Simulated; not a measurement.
# Energy loss in GaSb

GaSb (space group F4̄3m, No. 216), a = 6.118 Å. The program computed the response with r²SCAN, from independent transitions between the bands, on a mesh of 12 × 12 × 12 k-points, with Gaussian lines of 0.17 eV full width, widened afterwards by a Gaussian of 0.60 eV.

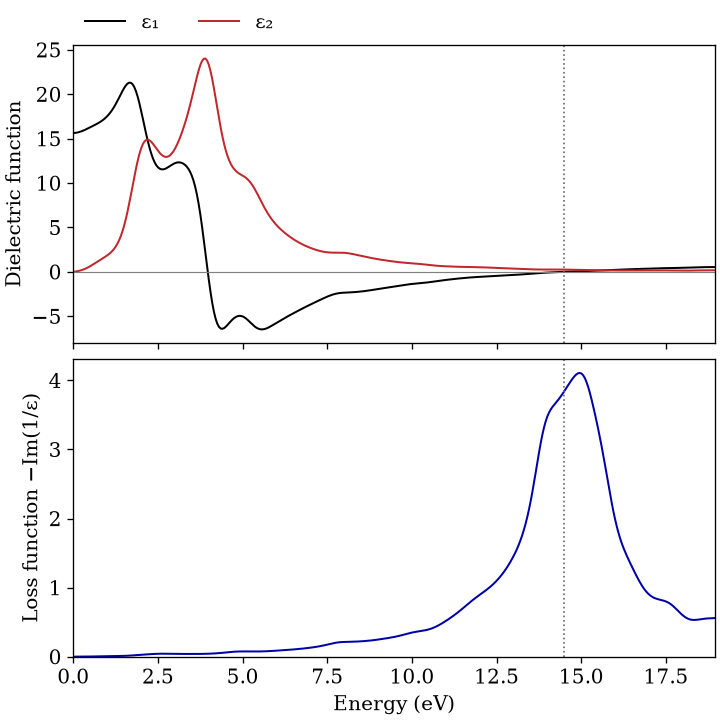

Up to 19 eV, where the spectrum ends, the loss function is highest at 15.0 eV. Close by, at 14.5 eV (dotted), ε₁ rises through zero while ε₂ has fallen to 0.26: the mark of a plasmon.

All this is for vanishing momentum transfer. Local fields are left out. Spin–orbit coupling, sizeable for Sb, isn't included.

The run (SCF and optical response, r2SCAN, GaSb, 2 atoms, k-mesh 8×8×8, cutoff 500 eV, dense mesh 12×12×12) took 29 s on 4 threads of Arm Neoverse V1, shared host.
